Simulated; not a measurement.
# From PBEsol to G0W0: HfIN (layers cut from the bulk crystal), part 2 of 2

Aim: the quasiparticle gap of HfIN (layers cut from the bulk crystal), starting from PBEsol.

PBEsol, then G0W0 on it, plane waves, PAW. Known limits of the many-body steps: finite bands, screening cutoff and k mesh; no spin-orbit coupling in G0W0; screening cutoff under 40 eV in some runs.

So far. Step 2 (Relaxing the structure): The program's warnings for this run: band table not solved further. Step 3 (The PBEsol band structure): Over mesh and path the gap is 0.884 eV, from k = Γ to k = (0.333, 0.333, 0.000). The least direct gap found is 2.111 eV, at k = Γ.

## Step 4: G0W0 on the 6×6×1 mesh

G0W0 replaces the xc potential by a self-energy built once from the orbitals of the start. Levels are corrected in the window of bands that the input names, at points of the mesh.

This step: G0W0 on PBEsol, plane waves, PAW; PAW set soft_1.

input.yaml

```yaml
crystal:
  lattice:
    - [3.6411327964, 0.0, 0.0]
    - [-1.8205663982, 3.1533135003, 0.0]
    - [0.0, 0.0, 36.9]
  atoms:
    - { symbol: I, position: [0.6069530733, 0.3930469267, 0.406882821] }
    - { symbol: Hf, position: [0.27361974, 0.72638026, 0.4657295367] }
    - { symbol: "N", position: [0.9402864067, 0.0597135933, 0.4764556396] }
    - { symbol: "N", position: [0.27361974, 0.72638026, 0.5235443604] }
    - { symbol: Hf, position: [0.9402864067, 0.0597135933, 0.5342704633] }
    - { symbol: I, position: [0.6069530733, 0.3930469267, 0.593117179] }
  periodic: [true, true, false]
kpoints:
  mp_grid: { grid: [6, 6, 1] }
hamiltonian:
  xc: pbesol
  pseudopotentials: { kind: paw, paw: { folder: soft_1 }, xc_functional: pbe }
scf:
  occupations: { method: fixed }
  convergence: { dr2_threshold: 1.0e-10 }
gw:
  n_empty_bands: 504
  ecut_chi: 65.0
  qp_bands: [v2, c2]
  qp_kpoints: band_edges
  screening: { model: contour_deformation }
```

Launch:

```
> dft run input.yaml --threads 2 --pin off --max-ram 92160MiB --backend cuda --events-out ev --progress --plain --runs-dir out --devices 1 --max-vram 13GiB
```

Numbers of over 12 decimals in the logs are rounded to 6 here.

What it wrote:

```text
GPUs: using 1 of 1 available (devices: 1).
[...]
GPU FFT provider: cuFFT
GPU libraries: cuBLAS 13.8.2, cuFFT 12.4.0, cuSOLVER 12.3.4
Crystal: 6 atoms, lattice volume = 423.672 Å³
Basis set: ecut = 420 eV, 8163 PW (Γ)
Bands: 58, of which v1, the nominal top of the filled ones, is band 48 counted from 1 (47 counted from 0)
Symmetry: 12 space group operations
[...]
k-points: 7 of 36
[...]
GPU buffer pool allocated for 156250 grid points (all kernels)
[...]
SCF iter   1: F=—  HF=-46834.779045 eV  |F-HF|=—  |Δ(HF+E_count)|=         —  Δρ=6.36e-2  dr2=2.77e1  ethr=3.10e-3  ⟨swp⟩=6.3  Hψ=1703  notcnv=0  defer=54
[...]
SCF iter  15: F=-46828.132806 eV  HF=-46828.132806 eV  |F-HF|=8.73e-10  |Δ(HF+E_count)|=  8.73e-11  Δρ=2.60e-8  dr2=1.15e-11  ethr=1.00e-12  ⟨swp⟩=2.0  Hψ=756  notcnv=0
SCF 1 converged in 15 iterations: F = -46828.132806 eV  dr2 = 1.15e-11
[...]
the band table was solved once the SCF had ended and its energy, with any forces and stress, was formed, with the checks that follow a solve (2184 applications of the Hamiltonian). They found nothing against the state; the energy, forces and stress were not computed again (output.eigenvalues in the input reference)
[...]
G₀W₀ screening: q 1/7
[... further progress lines ...]
SCF converged after 15 iterations
Free energy (F): -46828.132806 eV
[...]
Internal energy: -46828.132806 eV  (E = F + TS)
E sigma→0 (E₀):  -46828.132806 eV
Fermi energy:    -4.912079 eV
[...]
--- Band table (eV; the first three rows and the last of 7) ---
  k-point 0: bands = [... 44 lower, -5.0645, -5.0645, -4.9121, -4.9121, -2.8012, -2.7280, -2.7280, -1.5989 (-1.5989°), ... 6 higher]
  k-point 1: bands = [... 44 lower, -6.5985, -5.6846, -5.6311, -5.3574, -2.5662, -2.4348, -1.9229, -1.2076 (-1.2076°), ... 6 higher]
  k-point 2: bands = [... 44 lower, -7.3322, -6.3527, -6.3358, -6.0690, -2.2284, -2.1818, -1.7970, -1.1926, ... 6 higher]
  k-point 6: bands = [... 44 lower, -8.0793, -7.2516, -7.2516, -6.2042, -4.0276, -2.7020, -1.4468, -1.4468, ... 6 higher]
  ° read free of the cell's end (the report's vacuum.weakly_bound_levels)
--- G₀W₀: contour deformation, 7 samples at zero and on the imaginary axis and 2 off it, 36 q-points, 504 empty bands' worth ---
  eigenvalues of the whole cell's RPA ε∞ on this k-mesh (on a slab, of 1 + 4πα/V) = 1.2314, 2.8401, 2.8401; static W/v taken at q = 0 is 0.516680
  gw.qp_kpoints: band_edges: 6 of 7 stored k-points solved, in 1 pass; an edge of the gap read off the rows below is read off those points alone
    valence top: of the k-points left out ik 4 came nearest to being solved in a further pass, in band 48 (counted from 1, as in the quasiparticle table): it holds the edge there only if its correction is more favourable than any solved in that band by at least 0.656 eV; those differ by 0.444 eV
    conduction bottom: of the k-points left out ik 4 came nearest to being solved in a further pass, in band 49 (counted from 1, as in the quasiparticle table): it holds the edge there only if its correction is more favourable than any solved in that band by at least 1.117 eV; those differ by 0.375 eV
    ik  band        ε_KS         Σx   Σc(E_QP)       V_xc       Z   E_QP_lin       E_QP  E_QP is
     0    47     -4.9121   -18.5211     1.5578   -16.4142  0.7875    -5.4659    -5.4613  root
     0    48     -4.9121   -18.5211     1.5578   -16.4142  0.7875    -5.4659    -5.4613  root
     0    49     -2.8012    -8.2619    -3.8164   -12.7103  0.8041    -2.1634    -2.1692  root
     0    50     -2.7280   -11.1423    -4.5117   -16.6704  0.7828    -1.6921    -1.7117  root
     1    47     -5.6311   -17.7706     1.4589   -15.7345  0.7827    -6.2142    -6.2083  root
     1    48     -5.3574   -18.2511     1.6081   -16.0794  0.7836    -5.9263    -5.9210  root
     1    49     -2.5662   -11.0025    -4.2282   -16.2143  0.7847    -1.5648    -1.5826  root
     1    50     -2.4348   -11.7148    -4.3575   -17.0745  0.7800    -1.4130    -1.4327  root
     2    47     -6.3358   -17.6487     1.7287   -15.2673  0.7747    -6.9968    -6.9884  root
     2    48     -6.0690   -18.2395     1.8503   -15.7958  0.7759    -6.6693    -6.6624  root
     2    49     -2.2284   -10.9531    -4.1882   -16.1487  0.7801    -1.2004    -1.2211  root
     2    50     -2.1818   -11.8385    -4.4266   -17.2973  0.7769    -1.1265    -1.1495  root
     3    47     -6.5352   -17.8621     1.9292   -15.2520  0.7719    -7.2257    -7.2160  root
     3    48     -6.4276   -18.6971     2.0518   -16.1022  0.7697    -6.9762    -6.9706  root
     3    49     -2.9445   -10.1964    -4.0907   -15.2297  0.7871    -1.9860    -2.0019  root
     3    50     -2.0217   -11.8231    -4.6561   -17.5471  0.7718    -0.9258    -0.9538  root
     5    47     -6.8242   -20.1776     2.7210   -17.1006  0.7582    -7.1829    -7.1803  root
     5    48     -6.4365   -20.7556     2.7248   -17.7679  0.7611    -6.7006    -6.6994  root
     5    49     -3.4003   -11.0779    -3.9476   -16.0052  0.7870    -2.4043    -2.4207  root
     5    50     -2.1504   -10.9211    -4.3586   -16.2636  0.7805    -1.1451    -1.1665  root
     6    47     -7.2516   -19.9645     2.9337   -16.6283  0.7494    -7.6579    -7.6541  root
     6    48     -6.2042   -21.8258     2.9989   -18.6778  0.7600    -6.3536    -6.3533  root
     6    49     -4.0276   -11.4397    -3.6195   -15.9962  0.7905    -3.0775    -3.0905  root
     6    50     -2.7020   -10.6145    -4.3765   -15.9526  0.7864    -1.7217    -1.7405  root
```

It took 58 s on 1 × NVIDIA H100 80GB HBM3 (shared by 6 runs) with 2 threads of AMD EPYC 7R13 (Zen 3), shared host; peak memory 2.1 GiB.

Numbers from this step:

```
bands summed                                    : 552
plane waves in the screening matrix             : 547
q-points in the mesh                            : 36
G0W0 gap over the corrected points              : 2.371 eV
k of the valence top                            : 0, 0, 0
k of the conduction bottom                      : 0.3333, 0.3333, 0
starting gap on the mesh                        : 0.8845 eV
Z at the valence top                            : 0.7875
Z at the conduction bottom                      : 0.7905
least direct G0W0 gap over the corrected points : 3.263 eV
```

Over 6 of 7 irreducible mesh points the G0W0 gap is 2.371 eV, from k = Γ to k = (0.333, 0.333, 0.000). The PBEsol gap of this run on the mesh is 0.884 eV. The two states that bound the G0W0 gap lie that far apart at the start, so the correction of the gap is 2.371 − 0.884 = +1.487 eV. The program's warnings for this run: metallic iterate.

Labels follow the order of the start: v1 is the top filled band, c1 the lowest empty one; levels that stay degenerate share a row, the window can cut a multiplet, doubted levels are not marked in this list, bands outside the window were not corrected, and the list may be a part of the corrected levels. Levels before and after the correction, in eV, zero at the valence-band top of each column:

```tsv
	conduction bottom	valence top
Kohn-Sham	0.88	0.00
G0W0	2.37	0.00
```

```tsv
	level	occupation	energy (eV)
Kohn-Sham	Γ v2-v1	2	0.000
Kohn-Sham	Γ c1	0	2.111
Kohn-Sham	Γ c2	0	2.184
Kohn-Sham	(0.333 0.333 0) v2	2	-2.339
Kohn-Sham	(0.333 0.333 0) v1	2	-1.292
Kohn-Sham	(0.333 0.333 0) c1	0	0.884
Kohn-Sham	(0.333 0.333 0) c2	0	2.210
G0W0	Γ v2-v1	2	0.000
G0W0	Γ c1	0	3.292
G0W0	Γ c2	0	3.750
G0W0	(0.333 0.333 0) v2	2	-2.193
G0W0	(0.333 0.333 0) v1	2	-0.892
G0W0	(0.333 0.333 0) c1	0	2.371
G0W0	(0.333 0.333 0) c2	0	3.721
```

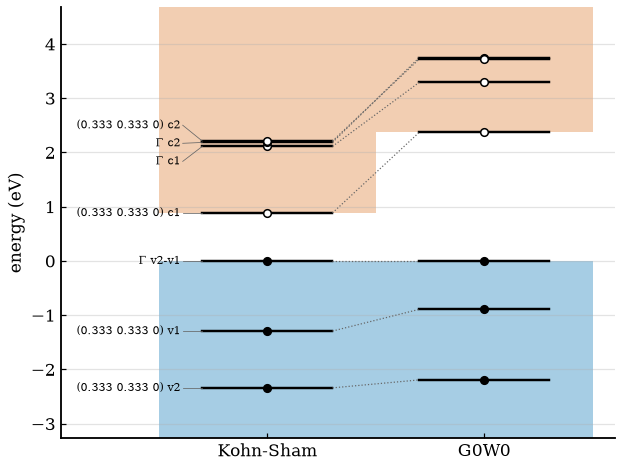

Levels before and after the correction. Shaded: valence and conduction bands. Filled marks are occupied levels, open marks empty ones.

The parts of the quasiparticle energy for the two states that bound the G0W0 gap, in eV on the run's own scale (QP = start + Σx + Σc − Vxc, with Σc at the quasiparticle energy):

```tsv
edge	k	band	start	Σx	Σc	Vxc	Z	QP
valence top	Γ	47	−4.912	−18.521	1.558	−16.414	0.787	−5.461
conduction bottom	(0.333, 0.333, 0.000)	49	−4.028	−11.440	−3.619	−15.996	0.790	−3.091
```

## Step 5: Spin-orbit coupling

This run has two-component orbitals with spin-orbit coupling.

This step: DFT, PBEsol with spin-orbit coupling, plane waves, PAW; PAW set soft_1.

Changes to input.yaml since step 4:

```diff
@@ -15,13 +15,21 @@
   mp_grid: { grid: [6, 6, 1] }
+  band_path:
+    path: [[0.0, 0.0, 0.0], [0.5, 0.0, 0.0], [0.3333333333, 0.3333333333, 0.0]]
+    npoints: 1
 hamiltonian:
   xc: pbesol
-  pseudopotentials: { kind: paw, paw: { folder: soft_1 }, xc_functional: pbe }
+  pseudopotentials: { kind: paw_fr, paw: { folder: soft_1 }, xc_functional: pbe }
 scf:
-  occupations: { method: fixed }
-  convergence: { dr2_threshold: 1.0e-10 }
-gw:
-  n_empty_bands: 504
-  ecut_chi: 65.0
-  qp_bands: [v2, c2]
-  qp_kpoints: band_edges
-  screening: { model: contour_deformation }
+  occupations: { method: fermi_dirac, width: 0.02 }
+  n_extra_bands: 12
+magnetization:
+  noncollinear: true
+  spin_orbit: true
+output:
+  eigenvalues: true
+  forces: true
+  stress: true
+  write_density: true
+  write_potential: true
+  elf: true
+  volumetric_format: npy
```

What it wrote:

```text
[...]
GPUs: using 1 of 1 available (devices: 1).
[...]
non-collinear run that drives no moment, with spin-orbit: no starting moment large enough to seed its density (crystal.atoms[].spin), no starting occupations that ask for one, no magnetisation constraint and no magnetic field, so the semilocal B_xc is pinned to zero
[...]
GPU FFT provider: cuFFT
GPU libraries: cuBLAS 13.8.2, cuFFT 12.4.0, cuSOLVER 12.3.4
Crystal: 6 atoms, lattice volume = 423.672 Å³
Basis set: ecut = 420 eV, 8163 PW (Γ), exchange–correlation on 50×50×500 points (8 copies of the dense FFT grid, shifted against one another)
Bands: 108, of which v1, the nominal top of the filled ones, is band 96 counted from 1 (95 counted from 0)
Symmetry: 12 space group operations + 12 with time reversal
[...]
k-points: 7 of 36
Projection manifold: j_resolved (fully-relativistic pseudo-atomic orbitals)
[...]
GPU buffer pool allocated for 156250 grid points (all kernels)
[...]
SCF iter   1: F=—  HF=-46877.263195 eV  |F-HF|=—  |Δ(HF+E_count)|=         —  Δρ=6.34e-2  dr2=2.90e1  dr2_m=0.00e0 (ungated)  ethr=3.10e-3  |M|=0.00e0 ∫|m|=0.00e0 μB  |m|>n=0.0e0 m-floor=0.0e0 τ_xc=0.0e0  β_m=0.30  ⟨swp⟩=11.0  Hψ=2532  notcnv=0  defer=4
[...]
spin=Noncollinear: Resta preconditioning applied to the charge; magnetization (m_x, m_y, m_z) channels mix plain (no charge-response kernel on spin).
[...]
site 1: m = (+0.0000, +0.0000, +0.0000) μB, |m| = 0.0000 μB  (R = 0.88 Å)
  site 2: m = (+0.0000, +0.0000, +0.0000) μB, |m| = 0.0000 μB  (R = 0.88 Å)
  site 3: m = (+0.0000, +0.0000, +0.0000) μB, |m| = 0.0000 μB  (R = 0.88 Å)
  site 4: m = (+0.0000, +0.0000, +0.0000) μB, |m| = 0.0000 μB  (R = 0.88 Å)
  site 5: m = (+0.0000, +0.0000, +0.0000) μB, |m| = 0.0000 μB  (R = 1.25 Å)
Free energy (F): -46870.514971 eV
[...]
Internal energy: -46870.514971 eV  (E = F + TS)
E sigma→0 (E₀):  -46870.514971 eV
Entropy (-TS):   -0.000000 eV (-0.000 meV/atom)
Fermi energy:    -4.259341 eV
[...]
--- Forces (eV/Å), atoms counted from 1 ---
  atom   1  I     -0.00000000     0.00000000    -0.11615989
  atom   2  Hf    -0.00000000     0.00000000    -0.01765527
  atom   3  N      0.00000000    -0.00000000    -0.00952026
  atom   4  N      0.00000000     0.00000000     0.00952026
  atom   5  Hf     0.00000000    -0.00000000     0.01765527
  atom   6  I     -0.00000000    -0.00000000     0.11615989
  max |Σ_I F_I| component: 1.39e-17 eV/Å
--- 2D stress c σ (N/m, compression-positive) ---
        2.091964       0.000000       0.000000
        0.000000       2.091964       0.000000
        0.000000       0.000000       0.000000
  P = ½ c Tr σ = 2.0920 N/m
--- Band table (eV; the first three rows and the last of 7) ---
  k-point 0: bands = [... 92 lower, -4.6675, -4.6675, -4.4871, -4.4871, -2.8595, -2.8595, -2.6662, -2.6662, ... 8 higher]
  k-point 1: bands = [... 92 lower, -5.4947, -5.4947, -5.2009, -5.2009, -2.5475, -2.5475, -2.4205, -2.4205, ... 8 higher]
  k-point 2: bands = [... 92 lower, -6.2300, -6.2300, -5.9267, -5.9267, -2.2643, -2.2643, -2.1230, -2.1230, ... 8 higher]
  k-point 6: bands = [... 92 lower, -7.1134, -7.1134, -6.1741, -6.1741, -4.0177, -4.0177, -2.6620, -2.6620, ... 8 higher]
  ° read free of the cell's end (the report's vacuum.weakly_bound_levels)
[key lines of the parts left out:]
SCF converged after 11 iterations
Magnetization: |M| = 0.0000 μB,  M = (+0.0000, +0.0000, +0.0000) μB
```

Run time: 16 s. Hardware: 1 × NVIDIA H100 80GB HBM3 (shared by 6 runs) with 2 threads; peak memory 1.4 GiB.

Numbers from this step:

| Quantity | Value |
| --- | --- |
| gap | 0.4694 eV |
| valence top at | Γ |
| conduction bottom at | K |
| least direct gap | 1.628 eV |
| cell height | 36.9 Å |
| thickness between outer atoms | 6.872 Å |
| ionisation potential (top face) | 4.487 eV |
| electron affinity (top face) | 4.018 eV |

Over mesh and listed points the gap is 0.469 eV, from k = Γ to k = (0.333, 0.333, 0.000). The least direct gap found is 1.628 eV, at k = Γ. PBEsol+SOC against PBEsol: 0.469 − 0.884 = −0.415 eV, with the same mesh, set of files (read in its fully relativistic form for the spin-orbit run) and cutoff, and both edges at the same k points. The spin-orbit run sees mesh and listed points alone, so its gap is an upper bound: the coupling can move an edge off these points, and the change over the zone, its sign included where it is small, is not known.

## Step 6: Side by side

Each gap is the least one over the points named; times are wall times on shared hosts, not benchmarks. A G0W0 time includes the run's own self-consistent start. Runs with listed points see these and the mesh alone, so an edge that moves elsewhere is missed. Rows marked * are further runs, not shown as steps, whose inputs differ from the G0W0 step on the same start in the columns given; solver thresholds can differ too.

```tsv
level	mesh	files, cutoff	bands summed, screening	points	gap (eV)	valence top	conduction bottom	least direct gap (eV)	time
PBEsol	6×6×1	soft_1 PAW, 420 eV	-	mesh and path	0.884	Γ	(0.333, 0.333, 0.000)	2.111	14 s
PBEsol+SOC	6×6×1	soft_1 PAW, 420 eV	-	mesh and listed points	0.469	Γ	(0.333, 0.333, 0.000)	1.628	16 s
G0W0@PBEsol*	6×6×1	soft_1 PAW, 420 eV	255, 36 eV	6 of 7 irreducible mesh points	2.268	Γ	(0.333, 0.333, 0.000)	3.083	25 s
G0W0@PBEsol	6×6×1	soft_1 PAW, 420 eV	552, 65 eV	6 of 7 irreducible mesh points	2.371	Γ	(0.333, 0.333, 0.000)	3.263	58 s
```

## Step 7: Results

```yaml
pbesol_gap_over_mesh_and_path: 0.884 eV, from k = Γ to k = (0.333, 0.333, 0.000)
g0w0_pbesol_gap_over_6_of_7_irreducible_mesh_points: 2.371 eV, from k = Γ to k = (0.333, 0.333, 0.000)
pbesol_soc_gap_over_mesh_and_listed_points: 0.469 eV
gw_settings: 6×6×1 mesh, 504 empty bands, screening to 65 eV, PAW set soft_1 files
known_limits: finite bands, screening cutoff and k mesh; no spin-orbit coupling in G0W0; screening cutoff under 40 eV in some runs
```

In words: Over 6 of 7 irreducible mesh points the G0W0 gap is 2.371 eV, from k = Γ to k = (0.333, 0.333, 0.000). The PBEsol gap of this run on the mesh is 0.884 eV. The two states that bound the G0W0 gap lie that far apart at the start, so the correction of the gap is 2.371 − 0.884 = +1.487 eV. The valence state moves by −5.461 − (−4.912) = −0.549 eV and the conduction state by −3.091 − (−4.028) = +0.937 eV, on the run's own scale; with 255 bands the edge states move by −0.190 and +1.194 eV, so the split between the edges depends on the bands and cutoff. Both edges that PBEsol shows over mesh and path lie at k points where levels were corrected. Levels at other points were not corrected, so a lower G0W0 gap elsewhere in the zone is not ruled out. From 255 bands and 36 eV to 552 bands and 65 eV the gap moves by 2.371 − 2.268 = +0.103 eV; bands and screening cutoff rise together, so their parts are not told apart. Two runs can't test a law of convergence, so the limit is not known. PBEsol+SOC against PBEsol: 0.469 − 0.884 = −0.415 eV, with the same mesh, set of files (read in its fully relativistic form for the spin-orbit run) and cutoff, and both edges at the same k points. The spin-orbit run sees mesh and listed points alone, so its gap is an upper bound: the coupling can move an edge off these points, and the change over the zone, its sign included where it is small, is not known. What spin-orbit coupling does to the G0W0 levels was not computed, so no sum with the G0W0 gap is formed. For the G0W0 step: the program's warnings for this run: metallic iterate. For the further run with 255 bands on the 6×6×1 mesh, the program warns: metallic iterate. The G0W0 runs are scalar-relativistic. No pair of G0W0 runs that differ in the mesh alone is shown (6×6×1 is a supercell whose nearest images lie 22 Å apart), so the error from the mesh is not known here. G0W0 is shown with one set of atomic data (soft_1 PAW), so the error from the files is not known here. A screening cutoff under 40 eV is crude: G0W0@PBEsol with 255 bands at 36 eV.

[Paths, hosts, dates, memory and timing lines, banners, echoed tables and standing remarks are left out of the program output.]

[Logs are printed without paths, hosts, clocks, repeated set-up lines and the standing remarks that a program may print on its own settings, such as how far it seeks lower states.]

[Runs of the session that timed out or met a known fault of the program may be left out.]

[Cells called generated may have been cut or substituted from an entry of the Crystallography Open Database or the Materials Project.]

[Hosts, paths, dates, database ids (printed as entryN), source tags and the programs' standing remarks are cut or masked in the printed files.]
